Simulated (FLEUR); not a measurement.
**K: 5 runs along one coordinate**

System: K (Im-3m, 1 atom in the cell).
Method: Kohn-Sham DFT of a periodic cell, AM05, all-electron, no spin polarisation (FLEUR MaX-R8.1 (later development tree)).

The 5 runs differ only in the geometry, by an even scaling of the cell at fixed fractional positions. The structure derives from a Materials Project entry.

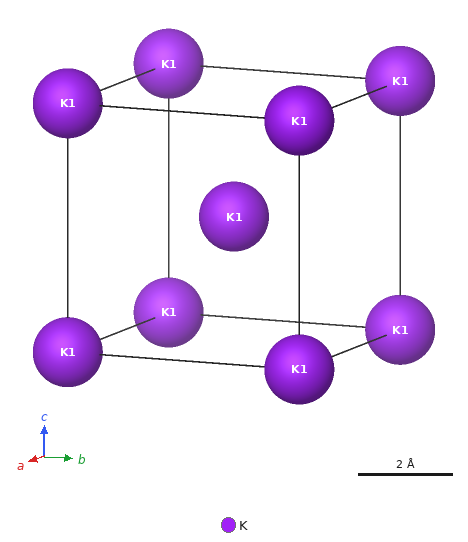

Figure 1. The structure of run 3 (ball-and-stick view of the cell 2 times as large as that of the calculation, set on its symmetry axes, seen slightly off an axis; atoms are numbered from 1 in the order of the input).

**Input of run 3**
```
<?xml version="1.0" encoding="UTF-8" standalone="no"?>
<fleurInput fleurInputVersion="0.39">
   <comment>
      K                                                                                                   
   </comment>
   <calculationSetup>
      <cutoffs Kmax="4.1" Gmax="12.7" GmaxXC="12.7" numbands="0"/>
      <scfLoop itmax="60" minDistance="0.00001" maxIterBroyd="15" imix="Anderson" alpha="0.05" precondParam="0.0" spinf="2.0" sdNocoIR="T"/>
      <coreElectrons ctail="T" frcor="F" kcrel="0" coretail_lmax="0"/>
      <xcFunctional name="LibXC" relativisticCorrections="F">
         <LibXCName exchange="gga_x_am05" correlation="gga_c_am05"/>
      </xcFunctional>
      <magnetism jspins="1"/>
      <soc l_soc="F" theta="0.0" phi="0.0" spav="F"/>
      <expertModes spex="0" secvar="F"/>
      <geometryOptimization l_f="F" forcealpha="1.0" forcemix="BFGS" epsdisp="0.00001" epsforce="0.00001"/>
      <ldaU l_linMix="F" mixParam="0.05" spinf="1.0"/>
   </calculationSetup>
   <cell>
      <bzIntegration valenceElectrons="9.0" mode="hist" fermiSmearingEnergy="0.00183747">
         <kPointListSelection listName="default-1"/>
         <!-- k-points included here -->
         <xi:include xmlns:xi="http://www.w3.org/2001/XInclude" href="kpts.xml"> </xi:include>
      </bzIntegration>
      <!-- symmetry operations included here -->
      <xi:include xmlns:xi="http://www.w3.org/2001/XInclude" href="sym.xml"> </xi:include>
      <bulkLattice scale="1.0">
         <bravaisMatrix>
            <row-1>   -5.0976468016452152     5.0976468016452152     5.0976468016452152</row-1>
            <row-2>    5.0976468016452152    -5.0976468016452152     5.0976468016452152</row-2>
            <row-3>    5.0976468016452152     5.0976468016452152    -5.0976468016452152</row-3>
         </bravaisMatrix>
      </bulkLattice>
   </cell>
   <atomSpecies>
      <species name="Potassium (K)" element="K" atomicNumber="19">
         <mtSphere radius="2.66" gridPoints="879" logIncrement="0.014"/>
         <atomicCutoffs lmax="11" lnonsphr="8"/>
         <electronConfig flipSpins="F">
            <coreConfig>(1s1/2) (2s1/2) (2p1/2) (2p3/2)</coreConfig>
            <valenceConfig>(3s1/2) (3p1/2) (3p3/2) (4s1/2)</valenceConfig>
            <stateOccupation state="(4s1/2)" spinUp="0.500000" spinDown="0.500000"/>
         </electronConfig>
         <energyParameters s="4" p="3" d="3" f="4"/>
         <lo type="SCLO" l="0" n="3" eDeriv="0"/>
         <lo type="HELO" l="1" n="4" eDeriv="0"/>
         <lo type="HELO" l="1" n="4" eDeriv="1"/>
         <lo type="SCLO" l="2" n="3" eDeriv="2"/>
         <lo type="SCLO" l="3" n="4" eDeriv="2"/>
      </species>
   </atomSpecies>
   <atomGroups>
      <atomGroup species="Potassium (K)">
         <relPos label="                   1">.0000000000 .0000000000 .0000000000</relPos>
         <force calculate="T" relaxXYZ="TTT"/>
      </atomGroup>
   </atomGroups>
   <output dos="F" band="F" slice="F">
      <checks vchk="F" cdinf="F"/>
      <bandDOS minEnergy="-.5*Htr" maxEnergy="0.5*Htr" sigma="0.015" storeEVData="T"/>
      <vacuumDOS vacdos="F" integ="F" star="F" nstars="0" locx1="0.0" locy1="0.0" locx2="0.0" locy2="0.0" nstm="0" tworkf="0.0"/>
      <unfoldingBand unfoldBand="F" supercellX="1" supercellY="1" supercellZ="1"/>
      <plotting iplot="0" polar="F">
         <plot TwoD="T" vec1="  1.0  0.0  0.0" vec2="  0.0  1.0  0.0" vec3="  0.0  0.0  1.0" zero="  0.0  0.0  0.0" file="plot"/>
      </plotting>
      <chargeDensitySlicing numkpt="0" minEigenval="0.0" maxEigenval="0.0" nnne="0" pallst="F"/>
      <specialOutput eonly="F"/>
      <moessbauerParams electricFieldGradient="T" isomerShift="T" coreHyperfine="T" valenceHyperfine="T"/>
      <magneticCircularDichroism mcd="F" energyLo="-10.0" energyUp="0.0"/>
   </output>
  <!-- We include the file relax.xml here to enable relaxations (see documentation) -->
  <xi:include xmlns:xi="http://www.w3.org/2001/XInclude" href="relax.xml"> <xi:fallback/> </xi:include>
</fleurInput>
```

Lattice vectors (Å) and fractional positions of run 3:
```
  -2.697559    2.697559    2.697559
   2.697559   -2.697559    2.697559
   2.697559    2.697559   -2.697559
K   0.000000  0.000000  0.000000
```

Run 2 has the same physical settings and fractional positions; its lattice vectors (Å) are:
```
  -2.661101    2.661101    2.661101
   2.661101   -2.661101    2.661101
   2.661101    2.661101   -2.661101
```

**Results, with one run withheld**

```csv
run,volume per atom (Å³),"free energy per atom, from the lowest run given (meV)"
1,73.807,0.00
2,75.378,?
3,78.519,3.96
4,81.659,10.36
5,83.230,14.12
```

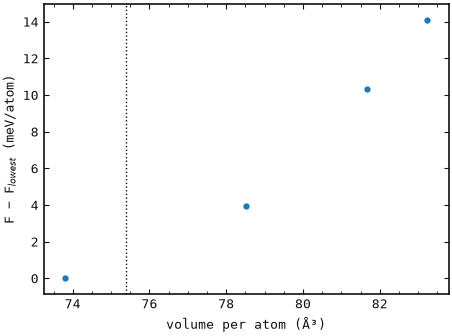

Figure 2. Free energy per atom of the runs given; the dotted line marks run 2.

What should run 2 give?

A quadratic polynomial in V^(−2/3) (the Birch–Murnaghan form), fitted to the 4 runs given, misses them by at most 0.13 meV per atom. With x = V^(−2/3) − 0.05424 Å⁻², it reads F = 5.0959 − 3828.1 x + 7.1667e+05 x² (meV per atom). At run 2 it gives 0.53 meV per atom, and the run itself gives 0.35. The fit has no minimum inside this range.

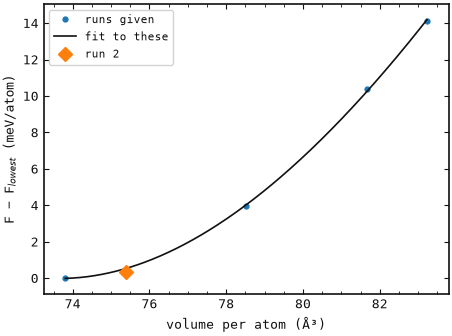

Figure 3. The fit and the withheld run.

**Output (run 2)**
```
Welcome to FLEUR        (www.flapw.de)
      MaX-Release 8.1          (www.max-centre.eu)
 func_ids         135         120         135         120
The functional 'Armiento & Mattsson 05' is an exchange functional, it belongs to the 'GGA' family and is defined in the reference(s):
[1] R. Armiento and A. E. Mattsson.,  Phys. Rev. B 72, 085108 (2005)
[2] A. E. Mattsson, R. Armiento, J. Paier, G. Kresse, J. M. Wills, and T. R. Mattsson.,  J. Chem. Phys. 128, 084714 (2008)
The functional 'Armiento & Mattsson 05' is a correlation functional, it belongs to the 'GGA' family and is defined in the reference(s):
[1] R. Armiento and A. E. Mattsson.,  Phys. Rev. B 72, 085108 (2005)
[2] A. E. Mattsson, R. Armiento, J. Paier, G. Kresse, J. M. Wills, and T. R. Mattsson.,  J. Chem. Phys. 128, 084714 (2008)
 Using same functional for VXC and EXC

 ========== k-point set info ==========
 Selected k-point list: default-1
 k-point list type: mesh
 7 x 7 x 7
 Number of k points: 20

 ------------Calculation Setup---------------------------
 Number of MPI-tasks      :            1
 Number of PE/node        :            1
 Number of OMP-threads    :            1
 Most efficient MPI parallelization for:
           1           2           4           5          10          20
 Additional eigenvalue parallelization possible
 Number of basis functions:          638
 Approximate size of matrices (H+S) per k-point:         0.006 GB
 --------------------------------------------------------

 Iteration:     1   Distance:       1.49254237 me/bohr^3

 Iteration:     2   Distance:       1.41268652 me/bohr^3

 Iteration:     3   Distance:       0.28689764 me/bohr^3

 Iteration:     4   Distance:       0.21454369 me/bohr^3

 Iteration:     5   Distance:       0.04242181 me/bohr^3

 Iteration:     6   Distance:       0.03049097 me/bohr^3

 Iteration:     7   Distance:       0.04590309 me/bohr^3

 Iteration:     8   Distance:       0.04708218 me/bohr^3

 Iteration:     9   Distance:       0.04842992 me/bohr^3

 Iteration:    10   Distance:       0.00930525 me/bohr^3

 Iteration:    11   Distance:       0.00936217 me/bohr^3

 Iteration:    12   Distance:       0.00202452 me/bohr^3

 Iteration:    13   Distance:       0.00338342 me/bohr^3

 Iteration:    14   Distance:       0.00197620 me/bohr^3

 Iteration:    15   Distance:       0.00156581 me/bohr^3

 Iteration:    16   Distance:       0.00143019 me/bohr^3

 Iteration:    17   Distance:       0.00038675 me/bohr^3

 Iteration:    18   Distance:       0.00005317 me/bohr^3

 Iteration:    19   Distance:       0.00000202 me/bohr^3

 ********************************************************************
 Run finished successfully
 Stop message:
   all done
 ********************************************************************
```

Wall time of the runs: AM05 band structure, 43 s; AM05 equation of state (4 runs), 34 to 58 s each. They ran on one thread of Arm Neoverse V1. Launch command of the longest: `inpgen -f crystal.txt -profile fastHighL; fleur_MPI`. The times give a sense of scale, and aren't a controlled comparison. The hosts were shared, so the times are rough.
